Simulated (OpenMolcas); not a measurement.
# Run report: V²⁺, multiconfigurational calculation

- system: V²⁺, among 6 point charges of −0.65 e at 1.7 Å, octahedron (Oh), whose field is part of the energies.
- method: state-averaged CASSCF, active space 3 electrons in the shell 3d, basis ANO-RCC-VDZP, DKH2 scalar Hamiltonian, spin-orbit coupling by RASSI with atomic mean-field integrals (OpenMolcas)

Input:
```
&GATEWAY
Coord
1

V 0.0 0.0 0.0
Basis=ANO-RCC-VDZP
Group=XYZ
NoMove
AngMom=0.0 0.0 0.0
AMFI
XField
3 Angstrom 0
1.700000 0.000000 0.000000 -0.650000
0.000000 1.700000 0.000000 -0.650000
0.000000 0.000000 1.700000 -0.650000
&SEWARD
&RASSCF
FileOrb=start.orb
Symmetry=1
Spin=4
nActEl=3 0 0
Inactive=3 6
Ras2=5 0
CIRoot=10 10 1
SDav=10
CIMx=300
Iter=120 100
PrWF=0.3
OrbListing=Nothing
MaxOrb=0
>>> COPY $Project.JobIph JOB001
&RASSCF
FileOrb=start.orb
Symmetry=1
Spin=2
nActEl=3 0 0
Inactive=3 6
Ras2=5 0
CIRoot=40 40 1
SDav=40
CIMx=300
Iter=120 100
PrWF=0.3
OrbListing=Nothing
MaxOrb=0
>>> COPY $Project.JobIph JOB002
&RASSI
NrOfJobIphs=2 10 40
1 2 3 4 5 6 7 8 9 10
1 2 3 4 5 6 7 8 9 10 11 12 13 14 15 16 17 18 19 20 21 22 23 24 25 26 27
28 29 30 31 32 33 34 35 36 37 38 39 40
IphNames
JOB001
JOB002
EJob
SpinOrbit
DIPRint=1.0
SOCoupling=1000.0
Subsets=2
Property=9
'ANGMOM' 1 'ANGMOM' 2 'ANGMOM' 3 'MLTPL  1' 1 'MLTPL  1' 2 'MLTPL  1' 3
'AMFI' 1 'AMFI' 2 'AMFI' 3
SOProperty=3
'ANGMOM' 1 'ANGMOM' 2 'ANGMOM' 3
```

The file start.orb holds starting orbitals from an earlier step. A driver script formed the levels outside the program, from RASSI's spin-orbit matrix and the active-space energies, averaged over the components of each term or state.

Launched with:
```bash
OMP_NUM_THREADS=1 MOLCAS_MEM=1689 MOLCAS_PROJECT=a pymolcas a.inp > a.log  # once for each step of the input, in one work folder
```

Log (extracts):
```
--- SEWARD ---
Basis set label: V.ANO-RCC...5S4P2D1F.

      Electronic valence basis set:
      ------------------
      Associated Effective Charge  23.000000 au
      Associated Actual Charge     23.000000 au
      Nuclear Model: Point charge

      Shell  nPrim  nBasis  Cartesian Spherical Contaminant
         s      21       5        X
         p      15       4        X
         d      10       2                 X
         f       6       1                 X
                  Relativistic Douglas-Kroll-Hess integrals:
                    - DKH order of Hamiltonian: 2
                    - DKH order of Properties : 0
                  Atomic mean-field integrals
--- RASSCF ---
Wave function specifications:
      -----------------------------

      Number of closed shell electrons          18
      Number of electrons in active shells       3
      Max number of holes in RAS1 space          0
      Max nr of electrons in RAS3 space          0
      Number of inactive orbitals                9
      Number of active orbitals                  5
      Number of secondary orbitals              20
      Spin quantum number                      1.5
      State symmetry                             1
Orbital specifications:
      -----------------------

      Symmetry species                           1   2
                                                ag  au
      Frozen orbitals                            0   0
      Inactive orbitals                          3   6
      Active orbitals                            5   0
      RAS1 orbitals                              0   0
      RAS2 orbitals                              5   0
      RAS3 orbitals                              0   0
      Secondary orbitals                         7  13
      Deleted orbitals                           0   0
      Number of basis functions                 15  19
      Number of CSFs                            10
      Number of root(s) required                10
      Iter CI   SX   CI       RASSCF       Energy    max ROT     max BLB   max BLB  Level Ln srch  Step   QN
          iter iter root      energy       change     param      element    value   shift minimum  type update
 Nr of preliminary CI iterations:   1
        1   1    6    0  -949.80173813    0.00E+00  -1.02E-01*   6  12 2 -1.23E-01*  0.55   0.00    SX    NO
        2   1    5    0  -949.83468714   -3.29E-02* -1.15E-02    4  10 2  6.20E-02*  0.65   0.00    SX    NO
        3   1    5    0  -949.83680188   -2.11E-03* -1.04E-02    6  13 1  8.11E-03*  0.64   0.00    SX    NO
        4   1    5    0  -949.83706765   -2.66E-04* -3.86E-03    4  10 2  4.77E-03*  0.65   0.00    SX    NO
        5   1    4    0  -949.83711494   -4.73E-05*  2.89E-03    4  10 2  1.46E-03*  0.65   1.75    LS   YES
        6   1    4    0  -949.83712566   -1.07E-05*  3.99E-04    6  12 2 -1.01E-03*  0.65   1.01    QN   YES
        7   1    4    0  -949.83712623   -5.72E-07* -1.17E-04    7  14 1 -8.51E-05   0.65   1.02    QN   YES
        8   1    3    0  -949.83712628   -4.75E-08*  7.10E-05    4  11 1 -3.32E-05   0.65   1.54    QN   YES
        9   1    3    0  -949.83712629   -7.53E-09   3.53E-06    6   9 2  1.03E-05   0.65   1.03    QN   YES
      Convergence after  9 iterations
       10   1    3    0  -949.83712629   -1.12E-10   3.53E-06    6   9 2  3.89E-06   0.65   1.03    QN   YES
      Natural orbitals and occupation numbers for root  1
      sym 1:   1.000000   1.000000  -0.000000   1.000000   0.000000
      Natural orbitals and occupation numbers for root  2
      sym 1:   0.065294   1.000000   0.065294   0.934706   0.934706
      Natural orbitals and occupation numbers for root  3
      sym 1:   1.000000   0.928272   0.071728   0.071728   0.928272
::    RASSCF root number  1 Total energy:   -949.88816359
::    RASSCF root number  2 Total energy:   -949.86210067
::    RASSCF root number  3 Total energy:   -949.86210067
::    RASSCF root number  4 Total energy:   -949.86210067
::    RASSCF root number  5 Total energy:   -949.84245088
::    RASSCF root number  6 Total energy:   -949.84245088
::    RASSCF root number  7 Total energy:   -949.84245088
::    RASSCF root number  8 Total energy:   -949.78981488
::    RASSCF root number  9 Total energy:   -949.78981488
::    RASSCF root number 10 Total energy:   -949.78981488
--- RASSCF ---
Wave function specifications:
      -----------------------------

      Number of closed shell electrons          18
      Number of electrons in active shells       3
      Max number of holes in RAS1 space          0
      Max nr of electrons in RAS3 space          0
      Number of inactive orbitals                9
      Number of active orbitals                  5
      Number of secondary orbitals              20
      Spin quantum number                      0.5
      State symmetry                             1
Orbital specifications:
      -----------------------

      Symmetry species                           1   2
                                                ag  au
      Frozen orbitals                            0   0
      Inactive orbitals                          3   6
      Active orbitals                            5   0
      RAS1 orbitals                              0   0
      RAS2 orbitals                              5   0
      RAS3 orbitals                              0   0
      Secondary orbitals                         7  13
      Deleted orbitals                           0   0
      Number of basis functions                 15  19
      Number of CSFs                            40
      Number of root(s) required                40
      Iter CI   SX   CI       RASSCF       Energy    max ROT     max BLB   max BLB  Level Ln srch  Step   QN
          iter iter root      energy       change     param      element    value   shift minimum  type update
 Nr of preliminary CI iterations:   1
        1   1    3    0  -949.74342090    0.00E+00  -1.41E-02    6  13 1 -1.09E-02*  0.64   0.00    SX    NO
        2   1    5    0  -949.74450525   -1.08E-03* -2.92E-03    4  10 2 -1.22E-02*  0.62   0.00    SX    NO
        3   1    5    0  -949.74464653   -1.41E-04*  1.61E-03    4  10 2 -3.05E-03*  0.62   0.00    SX    NO
        4   1    4    0  -949.74467002   -2.35E-05* -5.85E-04    4  10 2 -1.53E-03*  0.62   0.00    SX    NO
        5   1    4    0  -949.74467410   -4.08E-06*  4.18E-04    4  10 2 -5.76E-04*  0.62   1.72    LS   YES
        6   1    4    0  -949.74467496   -8.60E-07* -2.85E-05    4  10 2  1.07E-04*  0.62   1.00    QN   YES
        7   1    3    0  -949.74467496   -6.71E-09   7.54E-06    4   7 2  1.80E-05   0.62   0.96    QN   YES
      Convergence after  7 iterations
        8   1    3    0  -949.74467496   -3.97E-10   7.54E-06    4   7 2  4.17E-06   0.62   0.96    QN   YES
      Natural orbitals and occupation numbers for root  1
      sym 1:   0.035822   0.986401   0.075336   0.985062   0.917379
      Natural orbitals and occupation numbers for root  2
      sym 1:   0.075336   0.939494   0.035822   0.940832   1.008515
      Natural orbitals and occupation numbers for root  3
      sym 1:   0.127455   0.970602   0.041460   0.968731   0.891752
::    RASSCF root number  1 Total energy:   -949.81515620
::    RASSCF root number  2 Total energy:   -949.81515620
::    RASSCF root number  3 Total energy:   -949.81165874
::    RASSCF root number  4 Total energy:   -949.81165874
::    RASSCF root number  5 Total energy:   -949.81165874
::    RASSCF root number  6 Total energy:   -949.79873901
::    RASSCF root number  7 Total energy:   -949.79410323
::    RASSCF root number  8 Total energy:   -949.79410323
::    RASSCF root number  9 Total energy:   -949.79410323
::    RASSCF root number 10 Total energy:   -949.78405056
::    RASSCF root number 11 Total energy:   -949.78405056
::    RASSCF root number 12 Total energy:   -949.78405056
::    RASSCF root number 13 Total energy:   -949.78186235
::    RASSCF root number 14 Total energy:   -949.78186235
::    RASSCF root number 15 Total energy:   -949.78186235
::    RASSCF root number 16 Total energy:   -949.77450102
::    RASSCF root number 17 Total energy:   -949.77450102
::    RASSCF root number 18 Total energy:   -949.76291095
::    RASSCF root number 19 Total energy:   -949.76291095
::    RASSCF root number 20 Total energy:   -949.76291095
::    RASSCF root number 21 Total energy:   -949.75440867
::    RASSCF root number 22 Total energy:   -949.75440867
::    RASSCF root number 23 Total energy:   -949.75440867
::    RASSCF root number 24 Total energy:   -949.74889330
::    RASSCF root number 25 Total energy:   -949.74889330
::    RASSCF root number 26 Total energy:   -949.74889330
::    RASSCF root number 27 Total energy:   -949.73004844
::    RASSCF root number 28 Total energy:   -949.73004844
::    RASSCF root number 29 Total energy:   -949.71399365
::    RASSCF root number 30 Total energy:   -949.71118056
--- RASSI ---
SPIN-FREE ENERGIES:
  (Shifted by EMIN (a.u.) =       -949.8881635889)

 SF State       Relative EMIN(au)   Rel lowest level(eV)    D:o, cm**(-1)      L_eff

     1             0.0000000000        0.0000000000              0.0000         3.0
     2             0.0260629193        0.7092081646           5720.1496         3.0
     3             0.0260629193        0.7092081646           5720.1496         3.0
     4             0.0260629193        0.7092081646           5720.1496         3.0
     5             0.0457127065        1.2439061133          10032.7794         2.9
     6             0.0457127065        1.2439061133          10032.7794         2.9
     7             0.0457127065        1.2439061133          10032.7794         2.9
    11             0.0730073905        1.9866323010          16023.2701         4.0
    12             0.0730073905        1.9866323010          16023.2701         4.0
    13             0.0765048455        2.0818028998          16790.8728         4.1
    14             0.0765048455        2.0818028998          16790.8728         4.1
    15             0.0765048455        2.0818028998          16790.8728         4.1
    16             0.0894245796        2.4333667744          19626.4266         4.0
    17             0.0940603576        2.5595127204          20643.8623         3.6
    18             0.0940603576        2.5595127204          20643.8623         3.6
    19             0.0940603576        2.5595127204          20643.8623         3.6
     8             0.0983487063        2.6762046343          21585.0461         1.1
     9             0.0983487063        2.6762046343          21585.0461         1.1
    10             0.0983487063        2.6762046343          21585.0461         1.1
    20             0.1041130303        2.8330598818          22850.1690         4.5
    21             0.1041130303        2.8330598818          22850.1690         4.5
    22             0.1041130303        2.8330598818          22850.1690         4.5
    23             0.1063012438        2.8926042021          23330.4263         3.9
    24             0.1063012438        2.8926042021          23330.4263         3.9
    25             0.1063012438        2.8926042021          23330.4263         3.9
    26             0.1136625734        3.0929161853          24946.0514         3.9
    27             0.1136625734        3.0929161853          24946.0514         3.9
    28             0.1252526358        3.4082978501          27489.7761         3.4
    29             0.1252526358        3.4082978501          27489.7761         3.4
    30             0.1252526358        3.4082978501          27489.7761         3.4
    31             0.1337549227        3.6396568651          29355.8124         4.7
    32             0.1337549227        3.6396568651          29355.8124         4.7
    33             0.1337549227        3.6396568651          29355.8124         4.7
    34             0.1392702858        3.7897375399          30566.2946         3.2
    35             0.1392702858        3.7897375399          30566.2946         3.2
    36             0.1392702858        3.7897375399          30566.2946         3.2
    37             0.1581151507        4.3025324366          34702.2644         3.6
    38             0.1581151507        4.3025324366          34702.2644         3.6
    39             0.1741699359        4.7394053973          38225.8825         3.0
    40             0.1769830284        4.8159535445          38843.2849         3.0
Eigenvalues of complex Hamiltonian:
   -----------------------------------
  (Shifted by EMIN (a.u.) =       -949.8881635889)

 SO State       Relative EMIN(au)   Rel lowest level(eV)    D:o, cm**(-1)     J-value

     1            -0.0000590773        0.0000000000              0.0000         2.7
     2            -0.0000590773        0.0000000000              0.0000         2.7
     3            -0.0000590773        0.0000000000              0.0000         2.7
     4            -0.0000590773        0.0000000000              0.0000         2.7
     5             0.0257162070        0.7013812177           5657.0210         2.5
     6             0.0257162070        0.7013812177           5657.0210         2.5
     7             0.0259183226        0.7068810629           5701.3803         2.7
     8             0.0259183226        0.7068810629           5701.3803         2.7
     9             0.0259183226        0.7068810629           5701.3803         2.7
    10             0.0259183226        0.7068810629           5701.3803         2.7
    11             0.0261740006        0.7138384150           5757.4951         2.6
    12             0.0261740006        0.7138384150           5757.4951         2.6
    13             0.0261740006        0.7138384150           5757.4951         3.0
    14             0.0261740006        0.7138384150           5757.4951         3.0
    15             0.0262379104        0.7155774916           5771.5217         2.9
    16             0.0262379104        0.7155774916           5771.5217         2.9
    17             0.0451319839        1.2297114228           9918.2915         2.3
    18             0.0451319839        1.2297114228           9918.2915         2.3
    19             0.0451810989        1.2310479107           9929.0710         2.4
    20             0.0451810989        1.2310479107           9929.0710         2.4
    21             0.0451810989        1.2310479107           9929.0710         2.4
    22             0.0451810989        1.2310479107           9929.0710         2.4
    23             0.0460951653        1.2559209239          10129.6854         3.0
    24             0.0460951653        1.2559209239          10129.6854         3.3
    25             0.0460951653        1.2559209239          10129.6854         2.8
    26             0.0460951653        1.2559209239          10129.6854         3.1
    27             0.0466364142        1.2706490562          10248.4758         3.4
    28             0.0466364142        1.2706490562          10248.4758         3.4
    29             0.0729518734        1.9867291809          16024.0515         3.5
    30             0.0729518734        1.9867291809          16024.0515         3.5
    31             0.0729518734        1.9867291809          16024.0515         2.8
    32             0.0729518734        1.9867291809          16024.0515         2.8
    33             0.0763659902        2.0796320306          16773.3635         3.6
    34             0.0763659902        2.0796320306          16773.3635         3.6
    35             0.0763659902        2.0796320306          16773.3635         3.3
    36             0.0763659902        2.0796320306          16773.3635         3.3
    37             0.0767631299        2.0904387527          16860.5256         3.1
    38             0.0767631299        2.0904387527          16860.5256         3.1
    39             0.0894909841        2.4367813115          19653.9667         3.3
    40             0.0894909841        2.4367813115          19653.9667         3.3
    41             0.0939453126        2.5579897636          20631.5788         2.7
Weights of the five most important spin-orbit-free states for each spin-orbit state.

 SO State  Total energy (au)           Spin-free states, spin, and weights
 -------------------------------------------------------------------------------------------------------
    1        -0.000059       1 1.5  0.9981    4 1.5  0.0006    2 1.5  0.0006    3 1.5  0.0005   18 0.5  0.0001
    2        -0.000059       1 1.5  0.9981    3 1.5  0.0006    4 1.5  0.0006    2 1.5  0.0005   19 0.5  0.0001
    3        -0.000059       1 1.5  0.9981    2 1.5  0.0006    4 1.5  0.0005    3 1.5  0.0005   18 0.5  0.0001
    4        -0.000059       1 1.5  0.9981    2 1.5  0.0006    4 1.5  0.0006    3 1.5  0.0006   17 0.5  0.0001
    5         0.025716       3 1.5  0.3331    4 1.5  0.3331    2 1.5  0.3331    5 1.5  0.0002    6 1.5  0.0002
    6         0.025716       2 1.5  0.3331    4 1.5  0.3331    3 1.5  0.3331    7 1.5  0.0002    5 1.5  0.0002
    7         0.025918       4 1.5  0.5308    2 1.5  0.3494    3 1.5  0.1160    1 1.5  0.0017    5 1.5  0.0007
    8         0.025918       4 1.5  0.5360    2 1.5  0.3381    3 1.5  0.1220    1 1.5  0.0017    5 1.5  0.0007
    9         0.025918       3 1.5  0.5485    2 1.5  0.3132    4 1.5  0.1344    1 1.5  0.0017    6 1.5  0.0007
   10         0.025918       3 1.5  0.5417    2 1.5  0.3275    4 1.5  0.1269    1 1.5  0.0017    6 1.5  0.0007
   11         0.026174       3 1.5  0.4333    4 1.5  0.4266    2 1.5  0.1367    7 1.5  0.0013    6 1.5  0.0009
   12         0.026174       3 1.5  0.4305    4 1.5  0.4303    2 1.5  0.1359    7 1.5  0.0013    6 1.5  0.0009
```

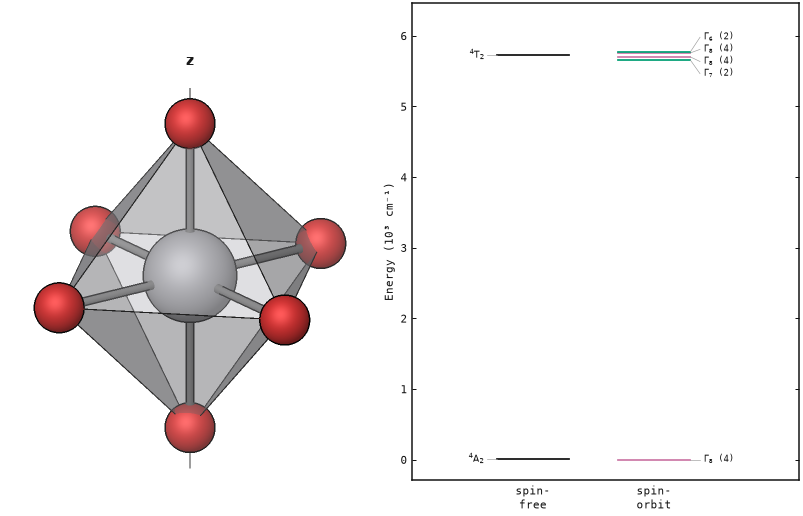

Fig. 1: V²⁺ (3d³) among 6 point charges of −0.65 e at 1.7 Å, arranged as: octahedron (Oh), with its levels. Labels give the representation in O, Td, D4 or D3 as the site allows (double group for half-integer spin) where it could be assigned and, in brackets, the degeneracy; spin-free states, where drawn, share the zero of the spin-orbit levels. The ground level is Γ₈, 4-fold degenerate, 100 % from states of spin multiplicity 4. The next level lies at 5,660 cm⁻¹ (Γ₇). The lowest spin-free state is ⁴A₂, from the free-ion F term; of the same spin there follows at 5,720 cm⁻¹ (⁴T₂) above it.

Summary:

```tsv
quantity	value
outcome	converged
energy of the lowest spin-free term	−949.88816 hartree
energy of the lowest spin-orbit level	−949.88822 hartree
largest spread among components of a term	0.0 cm⁻¹
hardware	1 CPU thread, shared host
wall time	9.3 s
```

Notes:

Without dynamic correlation the splittings between terms come out too large, often by 20 to 50 %. To bear in mind: point charges lack covalency, field too small at true ligand charges.
